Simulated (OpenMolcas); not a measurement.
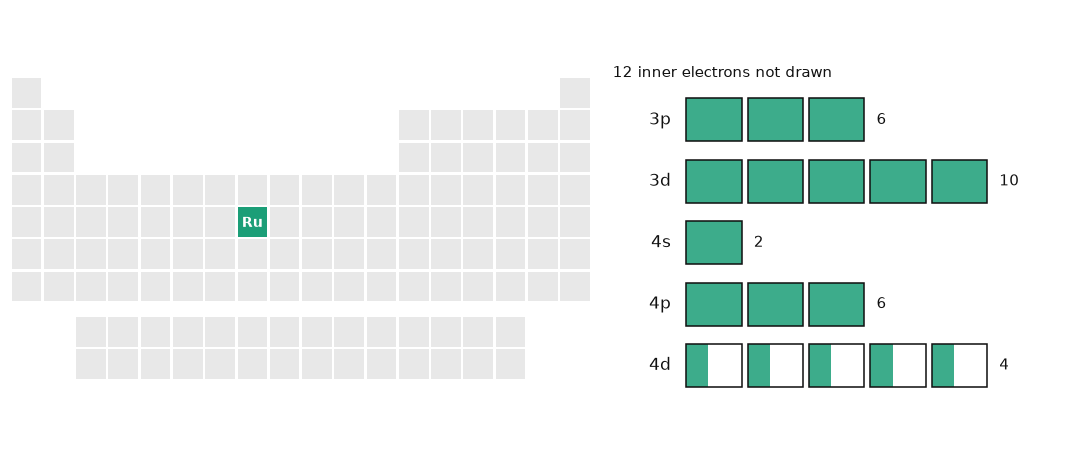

Left, the place of ruthenium in the periodic table; right, the outer shells of the leading configuration of the lowest level: a box for each of the 2l + 1 orbitals, shaded by the share of the shell that is filled, with the electron count at the right.

**Multiconfigurational calculation: Ru⁴⁺ (part 1 of 2)**

System: Ru⁴⁺.
Method: state-averaged CASSCF, active space 4 electrons in the shell 4d, basis ANO-RCC-MB, DKH4 scalar Hamiltonian, spin-orbit coupling by RASSI with atomic mean-field integrals (OpenMolcas).

## The input
```
&GATEWAY
Coord
1

Ru 0.0 0.0 0.0
Basis=ANO-RCC-MB
Group=XYZ
NoMove
AngMom=0.0 0.0 0.0
AMFI
&SEWARD
Relativistic=R04O02
&RASSCF
FileOrb=start.orb
Symmetry=1
Spin=5
nActEl=4 0 0
Inactive=9 9
Ras2=5 0
CIRoot=5 5 1
SDav=5
CIMx=300
Iter=120 100
PrWF=0.3
OrbListing=Nothing
MaxOrb=0
Atom
>>> COPY $Project.JobIph JOB001
&RASSCF
FileOrb=start.orb
Symmetry=1
Spin=3
nActEl=4 0 0
Inactive=9 9
Ras2=5 0
CIRoot=45 45 1
SDav=45
CIMx=300
Iter=120 100
PrWF=0.3
OrbListing=Nothing
MaxOrb=0
Atom
CIOnly
>>> COPY $Project.JobIph JOB002
&RASSCF
FileOrb=start.orb
Symmetry=1
Spin=1
nActEl=4 0 0
Inactive=9 9
Ras2=5 0
CIRoot=50 50 1
SDav=50
CIMx=300
Iter=120 100
PrWF=0.3
OrbListing=Nothing
MaxOrb=0
Atom
CIOnly
>>> COPY $Project.JobIph JOB003
&RASSI
NrOfJobIphs=3 5 30 22
1 2 3 4 5
1 2 3 4 5 6 7 8 9 10 11 12 13 14 15 16 17 18 19 20 21 22 23 24 25 26 27
28 29 30
1 2 3 4 5 6 7 8 9 10 11 12 13 14 15 16 17 18 19 20 21 22
IphNames
JOB001
JOB002
JOB003
EJob
SpinOrbit
DIPRint=1.0
SOCoupling=1000.0
Subsets=2
MEES
Property=10
'ANGMOM' 1 'ANGMOM' 2 'ANGMOM' 3 'MLTPL  1' 1 'MLTPL  1' 2 'MLTPL  1' 3
'AMFI' 1 'AMFI' 2 'AMFI' 3 'MLTPL  2' 6
SOProperty=3
'ANGMOM' 1 'ANGMOM' 2 'ANGMOM' 3
```

The file start.orb holds starting orbitals from an earlier step. A driver script formed the levels outside the program, from RASSI's spin-orbit matrix and the active-space energies, averaged over the components of each term or state.

Hardware: 1 thread of Intel Xeon @ 2.50GHz (Skylake/Cascade Lake), 144 GiB of memory available, shared host.

Launched with:
```bash
OMP_NUM_THREADS=1 MOLCAS_MEM=2252 MOLCAS_PROJECT=a pymolcas a.inp > a.log  # once for each step of the input, in one work folder
```

## Log (extracts)
```
--- SEWARD ---
Basis set label: RU.ANO-RCC...5S4P2D.

      Electronic valence basis set:
      ------------------
      Associated Effective Charge  44.000000 au
      Associated Actual Charge     44.000000 au
      Nuclear Model: Point charge

      Shell  nPrim  nBasis  Cartesian Spherical Contaminant
         s      21       5        X
         p      18       4        X
         d      13       2                 X
Relativistic=R04O02
                  Relativistic Douglas-Kroll-Hess integrals:
                    - DKH order of Hamiltonian: 4
                    - DKH order of Properties : 2
--- RASSCF ---
Wave function specifications:
      -----------------------------

      Number of closed shell electrons          36
      Number of electrons in active shells       4
      Max number of holes in RAS1 space          0
      Max nr of electrons in RAS3 space          0
      Number of inactive orbitals               18
      Number of active orbitals                  5
      Number of secondary orbitals               4
      Spin quantum number                      2.0
      State symmetry                             1
Orbital specifications:
      -----------------------

      Symmetry species                           1   2
                                                ag  au
      Frozen orbitals                            0   0
      Inactive orbitals                          9   9
      Active orbitals                            5   0
      RAS1 orbitals                              0   0
      RAS2 orbitals                              5   0
      RAS3 orbitals                              0   0
      Secondary orbitals                         1   3
      Deleted orbitals                           0   0
      Number of basis functions                 15  12
      Number of CSFs                             5
      Number of root(s) required                 5
      Iter CI   SX   CI       RASSCF       Energy    max ROT     max BLB   max BLB  Level Ln srch  Step   QN
          iter iter root      energy       change     param      element    value   shift minimum  type update
 Nr of preliminary CI iterations:   1
      Total energies have been shifted. Add                -4000.00 au
        1   1    1    0  -524.30576373    0.00E+00   0.00E+00    4  11 2  2.64E-09   0.00   0.00    SX    NO
        2   1    1    0  -524.30576373   -9.09E-13   0.00E+00    4  11 2  2.64E-09   0.00   0.00    SX    NO
        3   1    1    0  -524.30576373   -5.46E-12   0.00E+00    4  11 2  2.64E-09   0.00   0.00    SX    NO
        4   1    1    0  -524.30576373    5.46E-12   0.00E+00    4  11 2  2.64E-09   0.00   0.00    SX    NO
      Convergence after  4 iterations
        5   1    1    0  -524.30576373   -2.73E-12   0.00E+00    4  11 2  2.64E-09   0.00   0.00    SX    NO
      Natural orbitals and occupation numbers for root  1
      sym 1:   1.000000   1.000000   1.000000  -0.000000   1.000000
      Natural orbitals and occupation numbers for root  2
      sym 1:   1.000000   1.000000   1.000000   1.000000   0.000000
      Natural orbitals and occupation numbers for root  3
      sym 1:   1.000000   1.000000   0.000000   1.000000   1.000000
::    RASSCF root number  1 Total energy:  -4524.30576373
::    RASSCF root number  2 Total energy:  -4524.30576373
::    RASSCF root number  3 Total energy:  -4524.30576373
::    RASSCF root number  4 Total energy:  -4524.30576373
::    RASSCF root number  5 Total energy:  -4524.30576373
--- RASSCF ---
Wave function specifications:
      -----------------------------

      Number of closed shell electrons          36
      Number of electrons in active shells       4
      Max number of holes in RAS1 space          0
      Max nr of electrons in RAS3 space          0
      Number of inactive orbitals               18
      Number of active orbitals                  5
      Number of secondary orbitals               4
      Spin quantum number                      1.0
      State symmetry                             1
Orbital specifications:
      -----------------------

      Symmetry species                           1   2
                                                ag  au
      Frozen orbitals                            0   0
      Inactive orbitals                          9   9
      Active orbitals                            5   0
      RAS1 orbitals                              0   0
      RAS2 orbitals                              5   0
      RAS3 orbitals                              0   0
      Secondary orbitals                         1   3
      Deleted orbitals                           0   0
      Number of basis functions                 15  12
      Number of CSFs                            45
      Number of root(s) required                45
      Iter CI   SX   CI       RASSCF       Energy    max ROT     max BLB   max BLB  Level Ln srch  Step   QN
          iter iter root      energy       change     param      element    value   shift minimum  type update
 Nr of preliminary CI iterations:   1
        1   1    0    0 -4524.19696662    0.00E+00   0.00E+00    6  13 1  3.41E-03*  0.00   0.00    SX    NO
      Natural orbitals and occupation numbers for root  1
      sym 1:   0.994005   0.590391   1.064894   0.488929   0.861781
      Natural orbitals and occupation numbers for root  2
      sym 1:   0.490375   0.903019   0.891018   1.095713   0.619875
      Natural orbitals and occupation numbers for root  3
      sym 1:   1.100481   0.463497   0.657188   0.831067   0.947767
::    RASSCF root number  1 Total energy:  -4524.23427771
::    RASSCF root number  2 Total energy:  -4524.23427771
::    RASSCF root number  3 Total energy:  -4524.23427771
::    RASSCF root number  4 Total energy:  -4524.23427771
::    RASSCF root number  5 Total energy:  -4524.23427771
::    RASSCF root number  6 Total energy:  -4524.23427771
::    RASSCF root number  7 Total energy:  -4524.23427771
::    RASSCF root number  8 Total energy:  -4524.23427771
::    RASSCF root number  9 Total energy:  -4524.23427771
::    RASSCF root number 10 Total energy:  -4524.23427771
::    RASSCF root number 11 Total energy:  -4524.23427771
::    RASSCF root number 12 Total energy:  -4524.22547889
::    RASSCF root number 13 Total energy:  -4524.22547889
::    RASSCF root number 14 Total energy:  -4524.22547889
::    RASSCF root number 15 Total energy:  -4524.22355577
::    RASSCF root number 16 Total energy:  -4524.22355577
::    RASSCF root number 17 Total energy:  -4524.22355577
::    RASSCF root number 18 Total energy:  -4524.22355577
::    RASSCF root number 19 Total energy:  -4524.22355577
::    RASSCF root number 20 Total energy:  -4524.22355577
::    RASSCF root number 21 Total energy:  -4524.22355577
::    RASSCF root number 22 Total energy:  -4524.21613717
::    RASSCF root number 23 Total energy:  -4524.21613717
::    RASSCF root number 24 Total energy:  -4524.21613717
::    RASSCF root number 25 Total energy:  -4524.21613717
::    RASSCF root number 26 Total energy:  -4524.21613717
::    RASSCF root number 27 Total energy:  -4524.21613717
::    RASSCF root number 28 Total energy:  -4524.21613717
::    RASSCF root number 29 Total energy:  -4524.21613717
::    RASSCF root number 30 Total energy:  -4524.21613717
--- RASSCF ---
Wave function specifications:
      -----------------------------

      Number of closed shell electrons          36
      Number of electrons in active shells       4
      Max number of holes in RAS1 space          0
      Max nr of electrons in RAS3 space          0
      Number of inactive orbitals               18
      Number of active orbitals                  5
      Number of secondary orbitals               4
      Spin quantum number                      0.0
      State symmetry                             1
Orbital specifications:
      -----------------------

      Symmetry species                           1   2
                                                ag  au
      Frozen orbitals                            0   0
      Inactive orbitals                          9   9
      Active orbitals                            5   0
      RAS1 orbitals                              0   0
      RAS2 orbitals                              5   0
      RAS3 orbitals                              0   0
      Secondary orbitals                         1   3
      Deleted orbitals                           0   0
      Number of basis functions                 15  12
      Number of CSFs                            50
      Number of root(s) required                50
      Iter CI   SX   CI       RASSCF       Energy    max ROT     max BLB   max BLB  Level Ln srch  Step   QN
          iter iter root      energy       change     param      element    value   shift minimum  type update
 Nr of preliminary CI iterations:   1
        1   1    0    0 -4524.14256806    0.00E+00   0.00E+00    6  13 1  5.12E-03*  0.00   0.00    SX    NO
      Natural orbitals and occupation numbers for root  1
      sym 1:   1.055193   0.348289   1.184459   0.741283   0.670776
      Natural orbitals and occupation numbers for root  2
      sym 1:   1.075975   1.148535   0.647110   0.808192   0.320188
      Natural orbitals and occupation numbers for root  3
      sym 1:   0.327595   0.628032   0.940744   1.184273   0.919356
::    RASSCF root number  1 Total energy:  -4524.19853470
::    RASSCF root number  2 Total energy:  -4524.19853470
::    RASSCF root number  3 Total energy:  -4524.19853470
::    RASSCF root number  4 Total energy:  -4524.19853470
::    RASSCF root number  5 Total energy:  -4524.19853470
::    RASSCF root number  6 Total energy:  -4524.19853470
::    RASSCF root number  7 Total energy:  -4524.19853470
::    RASSCF root number  8 Total energy:  -4524.19853470
::    RASSCF root number  9 Total energy:  -4524.19853470
::    RASSCF root number 10 Total energy:  -4524.19853470
::    RASSCF root number 11 Total energy:  -4524.19853470
::    RASSCF root number 12 Total energy:  -4524.19853470
::    RASSCF root number 13 Total energy:  -4524.19853470
::    RASSCF root number 14 Total energy:  -4524.19218491
::    RASSCF root number 15 Total energy:  -4524.19218491
::    RASSCF root number 16 Total energy:  -4524.19218491
::    RASSCF root number 17 Total energy:  -4524.19218491
::    RASSCF root number 18 Total energy:  -4524.19218491
::    RASSCF root number 19 Total energy:  -4524.19218491
::    RASSCF root number 20 Total energy:  -4524.19218491
::    RASSCF root number 21 Total energy:  -4524.19218491
::    RASSCF root number 22 Total energy:  -4524.19218491
::    RASSCF root number 23 Total energy:  -4524.17358415
::    RASSCF root number 24 Total energy:  -4524.16527155
::    RASSCF root number 25 Total energy:  -4524.16527155
::    RASSCF root number 26 Total energy:  -4524.16527155
::    RASSCF root number 27 Total energy:  -4524.16527155
::    RASSCF root number 28 Total energy:  -4524.16527155
::    RASSCF root number 29 Total energy:  -4524.14411307
::    RASSCF root number 30 Total energy:  -4524.14411307
```

(Continued in part 2.) Outcome of the run: converged.

The OpenMolcas run behind this needed 20 s (wall time) on one thread of Intel Xeon Platinum 8259CL (Skylake/Cascade Lake). The machine was shared with other jobs.
